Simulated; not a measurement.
# MgB2: single points about a listed cell

How do energy, forces, pressure and gap of MgB2 change under moves of single atoms, further strains and shifts, other functionals? Each case is one self-consistent run.

Program: an electronic-structure code. Level of theory: DFT PBEsol, scalar-relativistic, plane waves, PAW. These are calculated values, not measurements.

1 further run of the same task is left out (set aside as unsound or not needed).

## Step 1: The system as given

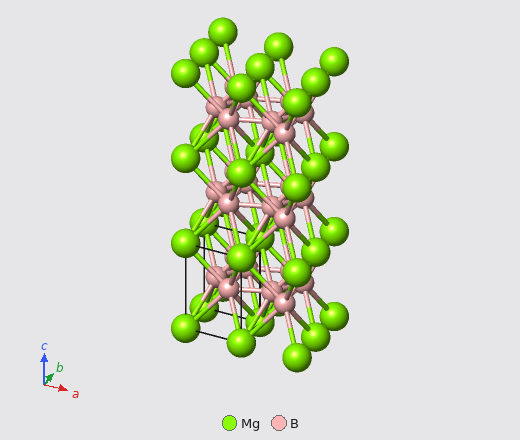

Start, viewed slightly off an axis; magnesium green, boron pink. 2×2×3 cells are drawn. Atoms on the faces are drawn again on the opposite ones.

Coordinates:

```cif
data_structure
_symmetry_space_group_name_H-M 'P 1'
_symmetry_Int_Tables_number 1
_cell_length_a 3.0850
_cell_length_b 3.0850
_cell_length_c 3.5230
_cell_angle_alpha 90.000
_cell_angle_beta 90.000
_cell_angle_gamma 120.000
_cell_volume 29.04
loop_
_atom_site_label
_atom_site_type_symbol
_atom_site_fract_x
_atom_site_fract_y
_atom_site_fract_z
_atom_site_occupancy
Mg1 Mg 0.00000 0.00000 0.00000 1
B1 B 0.33333 0.66667 0.50000 1
B2 B 0.66667 0.33333 0.50000 1
```

The structure comes from the Crystallography Open Database.

## Step 2: Functional and cell changed: PBE

What differs from the listed cell: strain xx, yy, zz, yz, xz, xy = -0.6, -0.6, -2.1, +0.0, +0.0, +0.0 %.

File input.yaml:

```yaml
crystal:
  lattice:
    - [3.0672002514, 0.0, 0.0]
    - [-1.5336001258, 2.6562733363, 0.0]
    - [0.0, 0.0, 3.44982729]
  atoms:
    - { symbol: Mg, position: [0.0, 0.0, 0.0] }
    - { symbol: B, position: [0.3333333333, 0.6666666667, 0.5] }
    - { symbol: B, position: [0.6666666667, 0.3333333333, 0.5] }
basis:
  ecutwfc: 420
kpoints:
  mp_grid: { grid: [15, 15, 12] }
hamiltonian:
  xc: pbe
scf:
  occupations: { method: gaussian, width: 0.1 }
output:
  forces: true
  stress: true
  eigenvalues: true
  populations: true
```

Command:

```bash
> dft run input.yaml --threads 1 --pin off --max-ram 1331MiB --backend cpu --events-out ev --progress --plain --runs-dir out
```

The program printed (excerpt; [...] marks lines left out):

```text
Warning: RAYON_NUM_THREADS=1 ignored (pool sized by the plan → 1); use --threads N
[...]
Pseudopotentials: kind: paw
Pseudopotential: Mg, paw, valence charge 10, recommended cutoff 420 eV (normal), Mg.paw
Pseudopotential: B, paw, valence charge 3, recommended cutoff 420 eV (normal), B.paw
Functional definition: PBE
[...]
Crystal: 3 atoms, lattice volume = 28.107 Å³
Basis set: ecut = 420 eV, 563 PW (Γ), exchange–correlation on 48×48×48 points (8 copies of the dense FFT grid, shifted against one another)
Bands: 12, of which v1, the nominal top of the filled ones, is band 8 counted from 1 (7 counted from 0)
Symmetry: 24 space group operations
Space group: P6/mmm (ITA 191), of the structure as read, at distance tolerance 3.0e-5 Å
k-points: 189 of 2700
[...]
SCF iter   1: F=—  HF=-2236.010446 eV  |F-HF|=—  |Δ(HF+E_count)|=         —  Δρ=1.11e-3  dr2=1.53e-4  ethr=1.77e-3  ⟨swp⟩=5.0  Hψ=12064  notcnv=0
[...]
SCF iter   6: F=-2236.011300 eV  HF=-2236.011300 eV  |F-HF|=3.71e-8  |Δ(HF+E_count)|=   1.34e-7  Δρ=1.38e-5  dr2=2.03e-8  ethr=6.25e-10  ⟨swp⟩=5.1  Hψ=10356  notcnv=0
[...]
SCF converged after 6 iterations
Free energy (F): -2236.011300 eV
[...]
E sigma→0 (E₀):  -2236.009144 eV
Entropy (-TS):   -0.004312 eV (-1.437 meV/atom)
Fermi energy:    9.585434 eV
[...]
--- Forces (eV/Å), atoms counted from 1 ---
  atom   1  Mg     0.00000000     0.00000000     0.00000000
  atom   2  B      0.00000000    -0.00000000     0.00000000
  atom   3  B     -0.00000000     0.00000000    -0.00000000
[...]
--- Stress (GPa, compression-positive) ---
        2.176979       0.000000       0.000000
        0.000000       2.176979       0.000000
        0.000000       0.000000       6.073818
  P = ⅓ Tr σ = 3.4759 GPa (34.759 kbar)
--- Band table (eV; the first three rows and the last of 189) ---
  k-point 0: bands = ["-65.4696", "-32.2154", "-32.2154", "-32.2063", "-3.0119", "6.7564", "9.8895", "9.8895", "11.5798", "15.8688", "15.8688", "17.7530"]
[...]
--- Löwdin populations: 3 sites ---
  site symbol       q [e]
     0     Mg      8.3304
     1      B      3.7992
     2      B      3.7992
  spilling = 0.004449 (of n_electrons = 16.000000)
```

Wall time 9 s (1 thread of an x86-64 CPU, shared host); peak memory 0.34 GiB.

Per atom:

```tsv
atom	Löwdin electrons
Mg1	8.33
B2	3.80
B3	3.80
```

## Step 3: Changing settings: ecutrho_ratio 12

input.yaml: that of step 2 with these lines changed.

```diff
@@ -11,2 +11,3 @@
   ecutwfc: 420
+  ecutrho_ratio: 12
 kpoints:
@@ -19,4 +20,3 @@
   forces: true
+  eigenvalues: true
   stress: true
-  eigenvalues: true
-  populations: true
```

Command:

```bash
> dft run input.yaml --threads 1 --pin off --max-ram 1331MiB --backend cpu --events-out ev --progress --plain --runs-dir out
```

The program printed (excerpt; [...] marks lines left out):

```text
Warning: RAYON_NUM_THREADS=1 ignored (pool sized by the plan → 1); use --threads N
[...]
[... 4 set-up lines as earlier in the session ...]
[...]
Crystal: 3 atoms, lattice volume = 28.107 Å³
Basis set: ecut = 420 eV, 563 PW (Γ), exchange–correlation on 72×72×80 points (8 copies of the dense FFT grid, shifted against one another)
Bands: 12, of which v1, the nominal top of the filled ones, is band 8 counted from 1 (7 counted from 0)
[... 2 set-up lines as earlier in the session ...]
k-points: 189 of 2700
[...]
SCF iter   1: F=—  HF=-2236.010457 eV  |F-HF|=—  |Δ(HF+E_count)|=         —  Δρ=1.12e-3  dr2=1.53e-4  ethr=1.77e-3  ⟨swp⟩=5.0  Hψ=12064  notcnv=0
[...]
SCF iter   6: F=-2236.011308 eV  HF=-2236.011308 eV  |F-HF|=3.59e-8  |Δ(HF+E_count)|=   1.32e-7  Δρ=1.36e-5  dr2=1.96e-8  ethr=6.25e-10  ⟨swp⟩=5.1  Hψ=10340  notcnv=0
[...]
SCF converged after 6 iterations
Free energy (F): -2236.011308 eV
[...]
E sigma→0 (E₀):  -2236.009152 eV
Entropy (-TS):   -0.004312 eV (-1.437 meV/atom)
Fermi energy:    9.585430 eV
[...]
--- Forces (eV/Å), atoms counted from 1 ---
  atom   1  Mg    -0.00000000    -0.00000000     0.00000000
  atom   2  B     -0.00000000    -0.00000000     0.00000000
  atom   3  B      0.00000000     0.00000000    -0.00000000
[...]
--- Stress (GPa, compression-positive) ---
        2.176824       0.000000       0.000000
        0.000000       2.176824       0.000000
        0.000000       0.000000       6.073586
  P = ⅓ Tr σ = 3.4757 GPa (34.757 kbar)
--- Band table (eV; the first three rows and the last of 189) ---
  k-point 0: bands = ["-65.4696", "-32.2154", "-32.2154", "-32.2063", "-3.0119", "6.7564", "9.8895", "9.8895", "11.5798", "15.8688", "15.8688", "17.7530"]
[...]
```

Wall time 7.4 s (1 thread of an x86-64 CPU, shared host); peak memory 0.4 GiB.

```tsv
run	ending	energy change	pressure (GPa)	gap (eV)	force (eV/Å)	cycles	time
step 2	converged	0	3.5	0.00	0.00	6	9 s
variant	converged	0.0 meV/atom	3.5	0.00	0.00	6	7.4 s
```

Changing the numerical grids hardly moves the energy: 0.0 meV/atom.

## Step 4: Another functional, on a distorted cell: r2SCAN

The change: strain xx, yy, zz, yz, xz, xy = +3.7, +3.7, +6.7, +0.0, +0.0, +0.0 %.

input.yaml: that of step 2 with these lines changed.

```diff
@@ -2,5 +2,5 @@
   lattice:
-    - [3.0672002514, 0.0, 0.0]
-    - [-1.5336001258, 2.6562733363, 0.0]
-    - [0.0, 0.0, 3.44982729]
+    - [3.2001637818, 0.0, 0.0]
+    - [-1.600081891, 2.7714231314, 0.0]
+    - [0.0, 0.0, 3.76020359]
   atoms:
@@ -10,3 +10,3 @@
 basis:
-  ecutwfc: 420
+  ecutwfc: 500
 kpoints:
@@ -14,3 +14,3 @@
 hamiltonian:
-  xc: pbe
+  xc: r2scan
 scf:
```

Command:

```bash
> dft run input.yaml --threads 1 --pin off --max-ram 1331MiB --backend cpu --events-out ev --progress --plain --runs-dir out
```

The program printed (excerpt; [...] marks lines left out):

```text
Warning: RAYON_NUM_THREADS=1 ignored (pool sized by the plan → 1); use --threads N
[...]
[... 1 set-up line as earlier in the session ...]
Pseudopotential: Mg, paw, valence charge 10, recommended cutoff 500 eV (meta_gga), Mg.paw
Pseudopotential: B, paw, valence charge 3, recommended cutoff 500 eV (meta_gga), B.paw
Functional definition: r2SCAN
[...]
Crystal: 3 atoms, lattice volume = 33.349 Å³
Basis set: ecut = 500 eV, 811 PW (Γ), exchange–correlation on 96×96×120 points (64 copies of the dense FFT grid, shifted against one another)
Bands: 12, of which v1, the nominal top of the filled ones, is band 8 counted from 1 (7 counted from 0)
[... 1 set-up line as earlier in the session ...]
Space group: P6/mmm (ITA 191), of the structure as read, at distance tolerance 3.2e-5 Å
k-points: 189 of 2700
[...]
SCF converged after 6 iterations
Free energy (F): -2239.778953 eV
[...]
E sigma→0 (E₀):  -2239.777665 eV
Entropy (-TS):   -0.002575 eV (-0.858 meV/atom)
Fermi energy:    7.830190 eV
[...]
--- Forces (eV/Å), atoms counted from 1 ---
  atom   1  Mg     0.00000000    -0.00000000     0.00000000
  atom   2  B     -0.00000000    -0.00000000     0.00000000
  atom   3  B      0.00000000     0.00000000     0.00000000
[...]
--- Stress (GPa, compression-positive) ---
      -17.883015      -0.000000      -0.000000
       -0.000000     -17.883015       0.000000
       -0.000000       0.000000     -16.339753
  P = ⅓ Tr σ = -17.3686 GPa (-173.686 kbar)
--- Band table (eV; the first three rows and the last of 189) ---
  k-point 0: bands = ["-70.8756", "-35.9792", "-35.9792", "-35.9491", "-4.5880", "4.7129", "8.2427", "8.2427", "8.9661", "14.1502", "14.1502", "15.2045"]
[...]
--- Löwdin populations: 3 sites ---
  site symbol       q [e]
     0     Mg      8.3598
     1      B      3.7749
     2      B      3.7749
  spilling = 0.005650 (of n_electrons = 16.000000)
```

It took 20 s on 1 thread of an x86-64 CPU, shared host; peak memory 0.45 GiB.

Per atom:

```tsv
atom	Löwdin electrons
Mg1	8.36
B2	3.77
B3	3.77
```

## Step 5: Changing settings: ecutwfc 36.7 Ry, pseudopotentials.kind paw, pseudopotentials.source jth

input.yaml: that of step 4 with these lines changed.

```diff
@@ -10,3 +10,3 @@
 basis:
-  ecutwfc: 500
+  ecutwfc: "36.7 Ry"
 kpoints:
@@ -15,2 +15,3 @@
   xc: r2scan
+  pseudopotentials: { kind: paw, source: jth }
 scf:
@@ -19,4 +20,3 @@
   forces: true
+  eigenvalues: true
   stress: true
-  eigenvalues: true
-  populations: true
```

Command:

```bash
> dft run input.yaml --threads 1 --pin off --max-ram 1331MiB --backend cpu --events-out ev --progress --plain --runs-dir out
```

The program printed (excerpt; [...] marks lines left out):

```text
Warning: basis.ecutwfc = 499.3289376138798 eV is below the records' recommended 900 eV, and the density's cutoff is lower with it unless basis.ecutrho_ratio is high enough to keep the records' density cutoff: compare with a run at a higher cutoff
Warning: <dir> the checks of this Mg dataset prove no rule for summing its radial tables, as where they were carried onto another mesh than they were made on, and Gregory's rule is taken, under which a leading mesh point left out moves its sums only by what lay on the interval it spanned. [...]
Warning: <dir> the checks of this B dataset prove no rule for summing its radial tables, as where they were carried onto another mesh than they were made on, and Gregory's rule is taken, under which a leading mesh point left out moves its sums only by what lay on the interval it spanned. [...]
Warning: RAYON_NUM_THREADS=1 ignored (pool sized by the plan → 1); use --threads N
[...]
[... 1 set-up line as earlier in the session ...]
Pseudopotential: Mg, paw, valence charge 10, recommended cutoff 900 eV (normal), Mg.paw
Pseudopotential: B, paw, valence charge 3, recommended cutoff 630 eV (normal), B.paw
[... 1 set-up line as earlier in the session ...]
[...]
Crystal: 3 atoms, lattice volume = 33.349 Å³
Basis set: ecut = 499.3289376138798 eV, 811 PW (Γ), exchange–correlation on 96×96×120 points (64 copies of the dense FFT grid, shifted against one another)
Bands: 12, of which v1, the nominal top of the filled ones, is band 8 counted from 1 (7 counted from 0)
[... 2 set-up lines as earlier in the session ...]
k-points: 189 of 2700
[...]
SCF iter   1: F=—  HF=-2240.186940 eV  |F-HF|=—  |Δ(HF+E_count)|=         —  Δρ=6.36e-2  dr2=2.35e0  dr2_τ=1.71e-1  ethr=3.10e-3  ⟨swp⟩=6.2  Hψ=15429  notcnv=0
[...]
SCF iter   7: F=-2239.767333 eV  HF=-2239.767333 eV  |F-HF|=4.31e-8  |Δ(HF+E_count)|=   1.70e-6  Δρ=7.78e-6  dr2=2.00e-8  dr2_τ=3.13e-10  ethr=6.25e-10  ⟨swp⟩=5.2  Hψ=13965  notcnv=0
[...]
SCF converged after 7 iterations
Free energy (F): -2239.767333 eV
[...]
E sigma→0 (E₀):  -2239.766052 eV
Entropy (-TS):   -0.002562 eV (-0.854 meV/atom)
Fermi energy:    8.317187 eV
[...]
--- Forces (eV/Å), atoms counted from 1 ---
  atom   1  Mg     0.00000000     0.00000000     0.00000000
  atom   2  B     -0.00000000    -0.00000000     0.00000000
  atom   3  B      0.00000000     0.00000000     0.00000000
[...]
--- Stress (GPa, compression-positive) ---
      -17.561041      -0.000000       0.000000
       -0.000000     -17.561041       0.000000
        0.000000       0.000000     -16.137601
  P = ⅓ Tr σ = -17.0866 GPa (-170.866 kbar)
--- Band table (eV; the first three rows and the last of 189) ---
  k-point 0: bands = ["-70.4203", "-35.5250", "-35.5250", "-35.4940", "-4.1062", "5.1945", "8.7328", "8.7328", "9.4579", "14.6300", "14.6300", "15.6815"]
[...]
```

Wall time 18 s (1 thread of an x86-64 CPU, shared host); peak memory 0.43 GiB.

```tsv
run	ending	energy change	pressure (GPa)	gap (eV)	force (eV/Å)	cycles	time
step 4	converged	-	-17.4	0.00	0.00	6	20 s
variant	converged	not comparable	-17.1	0.00	0.00	7	18 s
```

After a change of potentials the difference of the totals has no physical meaning; pressure, gap, moments and forces, where computed, barely move. The cutoff is under what these potentials recommend, as the log warns, so basis error is mixed in.

## Step 6: A change within the space group

What differs from the listed cell: strain xx, yy, zz, yz, xz, xy = +2.4, +2.4, +0.9, +0.0, +0.0, +0.0 %.

File input.yaml:

```yaml
crystal:
  lattice:
    - [3.1594417725, 0.0, 0.0]
    - [-1.5797208863, 2.7361568368, 0.0]
    - [0.0, 0.0, 3.55516499]
  atoms:
    - { symbol: Mg, position: [0.0, 0.0, 0.0] }
    - { symbol: B, position: [0.3333333333, 0.6666666667, 0.5] }
    - { symbol: B, position: [0.6666666667, 0.3333333333, 0.5] }
basis:
  ecutwfc: 420
kpoints:
  mp_grid: { grid: [15, 15, 12] }
hamiltonian:
  xc: pbesol
scf:
  occupations: { method: gaussian, width: 0.1 }
output:
  forces: true
  stress: true
  eigenvalues: true
```

Command:

```bash
> dft run input.yaml --threads 1 --pin off --max-ram 1331MiB --backend cpu --events-out ev --progress --plain --runs-dir out
```

The program printed (excerpt; [...] marks lines left out):

```text
Warning: RAYON_NUM_THREADS=1 ignored (pool sized by the plan → 1); use --threads N
[...]
[... 3 set-up lines as earlier in the session ...]
Functional definition: PBEsol
[...]
Crystal: 3 atoms, lattice volume = 30.733 Å³
Basis set: ecut = 420 eV, 563 PW (Γ), exchange–correlation on 48×48×48 points (8 copies of the dense FFT grid, shifted against one another)
Bands: 12, of which v1, the nominal top of the filled ones, is band 8 counted from 1 (7 counted from 0)
[... 1 set-up line as earlier in the session ...]
Space group: P6/mmm (ITA 191), of the structure as read, at distance tolerance 3.1e-5 Å
k-points: 189 of 2700
[...]
SCF iter   1: F=—  HF=-2217.700111 eV  |F-HF|=—  |Δ(HF+E_count)|=         —  Δρ=3.55e-3  dr2=4.94e-3  ethr=1.77e-3  ⟨swp⟩=5.0  Hψ=11890  notcnv=0
[...]
the search or the solves at the SCF's close seem to have found levels that the self-consistency loop had missed (the run counts 1). By its estimate they hold under 1e-12 electrons; where the run keeps them, the occupations were computed again with them
[...]
SCF converged after 6 iterations
Free energy (F): -2217.699023 eV
[...]
E sigma→0 (E₀):  -2217.696810 eV
Entropy (-TS):   -0.004427 eV (-1.476 meV/atom)
Fermi energy:    8.548227 eV
[...]
--- Forces (eV/Å), atoms counted from 1 ---
  atom   1  Mg    -0.00000000     0.00000000     0.00000000
  atom   2  B     -0.00000000    -0.00000000    -0.00000000
  atom   3  B      0.00000000     0.00000000     0.00000000
[...]
--- Stress (GPa, compression-positive) ---
      -13.648825       0.000000       0.000000
        0.000000     -13.648825       0.000000
        0.000000       0.000000      -5.801788
  P = ⅓ Tr σ = -11.0331 GPa (-110.331 kbar)
--- Band table (eV; the first three rows and the last of 189) ---
  k-point 0: bands = ["-66.3239", "-33.2649", "-33.2649", "-33.2518", "-3.5009", "5.8832", "8.8243", "8.8243", "10.2719", "14.4407", "14.4407", "15.8115"]
[...]
```

It took 9.1 s on 1 thread of an x86-64 CPU, shared host; peak memory 0.36 GiB.

## Step 7: A single atom displaced

Against the listed cell: atom 3 (B) moved by 0.15 Å.

File input.yaml:

```yaml
crystal:
  lattice:
    - [3.0850007055, 0.0, 0.0]
    - [-1.5425003528, 2.6716889817, 0.0]
    - [0.0, 0.0, 3.523]
  atoms:
    - { symbol: Mg, position: [0.0, 0.0, 0.0] }
    - { symbol: B, position: [0.3333333333, 0.6666666667, 0.5] }
    - { symbol: B, position: [0.6947387965, 0.389477593, 0.5] }
basis:
  ecutwfc: 420
kpoints:
  mp_grid: { grid: [15, 15, 10] }
hamiltonian:
  xc: pbesol
scf:
  occupations: { method: gaussian, width: 0.1 }
output:
  forces: true
  stress: true
  eigenvalues: true
```

Command:

```bash
> dft run input.yaml --threads 1 --pin off --max-ram 1331MiB --backend cpu --events-out ev --progress --plain --runs-dir out
```

The program printed (excerpt; [...] marks lines left out):

```text
Warning: RAYON_NUM_THREADS=1 ignored (pool sized by the plan → 1); use --threads N
[...]
[... 4 set-up lines as earlier in the session ...]
[...]
Crystal: 3 atoms, lattice volume = 29.037 Å³
Basis set: ecut = 420 eV, 563 PW (Γ), exchange–correlation on 48×48×48 points (8 copies of the dense FFT grid, shifted against one another)
Bands: 12, of which v1, the nominal top of the filled ones, is band 8 counted from 1 (7 counted from 0)
Symmetry: 4 space group operations
Space group: Amm2 (ITA 38), of the structure as read, at distance tolerance 3.1e-5 Å
k-points: 384 of 2250 (time reversal used)
[...]
SCF iter   1: F=—  HF=-2217.713005 eV  |F-HF|=—  |Δ(HF+E_count)|=         —  Δρ=4.27e-3  dr2=6.34e-3  ethr=1.77e-3  ⟨swp⟩=5.0  Hψ=24455  notcnv=0
[...]
SCF iter   6: F=-2217.711247 eV  HF=-2217.711247 eV  |F-HF|=1.30e-8  |Δ(HF+E_count)|=   1.32e-7  Δρ=7.52e-6  dr2=1.96e-8  ethr=6.25e-10  ⟨swp⟩=5.3  Hψ=18537  notcnv=0
[...]
SCF converged after 6 iterations
Free energy (F): -2217.711247 eV
[...]
E sigma→0 (E₀):  -2217.709721 eV
Entropy (-TS):   -0.003052 eV (-1.017 meV/atom)
Fermi energy:    9.185372 eV
[...]
--- Forces (eV/Å), atoms counted from 1 ---
  atom   1  Mg    -0.00000000     0.38715321     0.00000000
  atom   2  B     -0.00000000     0.71039937    -0.00000000
  atom   3  B      0.00000000    -1.09760984     0.00000000
[...]
--- Stress (GPa, compression-positive) ---
       -1.769772       0.000000       0.000000
        0.000000      -2.248454       0.000000
        0.000000       0.000000      -0.552320
  P = ⅓ Tr σ = -1.5235 GPa (-15.235 kbar)
--- Band table (eV; the first three rows and the last of 384) ---
  k-point 0: bands = ["-65.5984", "-32.5401", "-32.5345", "-32.5269", "-3.2468", "6.2083", "8.6228", "10.3992", "10.9220", "14.2671", "16.5535", "17.2551"]
[...]
```

It took 20 s on 1 thread of an x86-64 CPU, shared host; peak memory 0.46 GiB.

## Step 8: All points side by side

| step | case | energy (meV/atom) | pressure (GPa) | largest force (eV/Å) | gap on the mesh (eV) |
| --- | --- | --- | --- | --- | --- |
| 2 | functional and cell changed: PBE | n/a | 3.5 | 0.00 | 0.00 |
| 4 | another functional, on a distorted cell: r2SCAN | n/a | -17.4 | 0.00 | 0.00 |
| 6 | a change within the space group | +0.0 | -11.0 | 0.00 | 0.00 |
| 7 | a single atom displaced | -4.3* | -1.5 | 1.10 | 0.00 |

Energies are counted from step 6, with the smearing taken to zero; a star marks another k mesh, which can shift energies by itself, so starred rows don't rank against the others. Other atoms or functionals have another zero of energy (n/a). A gap of 0.00 means none on the mesh at this level.

**Reading.** Among the distorted cells of the listed formula and level the largest force, 1.10 eV/Å, acts on B3 in step 7. The distorted cells of the listed formula and level show no gap on the mesh.
